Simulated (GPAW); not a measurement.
The P K edge of atom 2 in KPF6 (R-3), with 6 F at 1.62 Å (octahedral, site symmetry -3), was computed in 2 ways: full core hole (charged cell) and no core hole. Program and functional: GPAW, LDA, Gaussian full width 0.9 eV up to 4 eV, rising linearly to 3.5 eV at 25 eV; cells of 8 and 24 atoms (the run without a hole in the smaller).

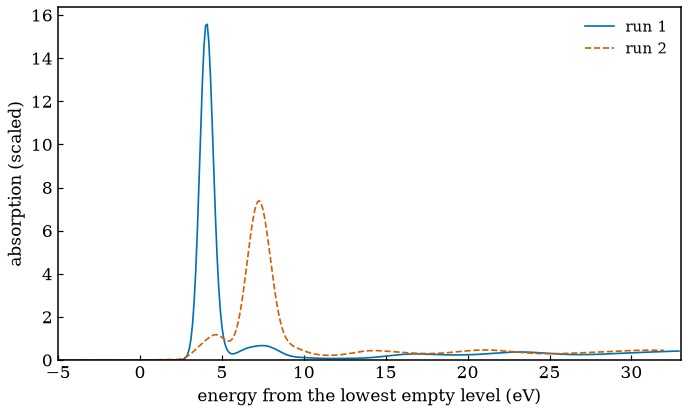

Each run is counted from its own lowest empty level or Fermi level and scaled to a mean of 1 over its first 20 eV.

Which run is which?

Run 1: full core hole (charged cell) (area from −2 to 6 eV 16.5, main maxima 4.1 eV (15.57) and 7.5 eV (0.67)). Run 2: no core hole (area from −2 to 6 eV 2.8, main maxima 4.6 eV (1.18), 7.3 eV (7.37) and 21.0 eV (0.46)). With each curve scaled to its own mean, the area from −2 to 6 eV with the hole is 16.5 against 2.8, and the centre of weight from −1 to 20 eV moves by -2.9 eV: the hole pulls the absorber's empty states down.

Wall times of the underlying runs (GPAW, LDA, KPF6, cutoff 500 eV), all on 4 MPI ranks of Arm Neoverse V2, shared host:

| run | atoms | k-mesh | spectrum's k-mesh | empty bands | core hole | wall time |
| --- | --- | --- | --- | --- | --- | --- |
| SCF | 8 | 6×6×6 | – | – | – | 41 s |
| core-level spectrum | 8 | 6×6×6 | 4×4×4 | 64 | – | 78 s |
| core-level spectrum | 24 | 2×2×2 | 3×3×3 | 185 | FCH | 6.6 min |

[Hosts, paths, dates, database ids (printed as entryN), source tags and the programs' standing remarks are cut or masked in the printed files.]

[Lists of maxima count a maximum above −3 eV only where it reaches 4 % of the highest in the window and stands out from its surroundings by 2 % of it (1.5 % where it reaches 55 %); shoulders and weaker maxima are passed over, and of the rest the first, up to two pre-edge ones and the few strongest are named.]
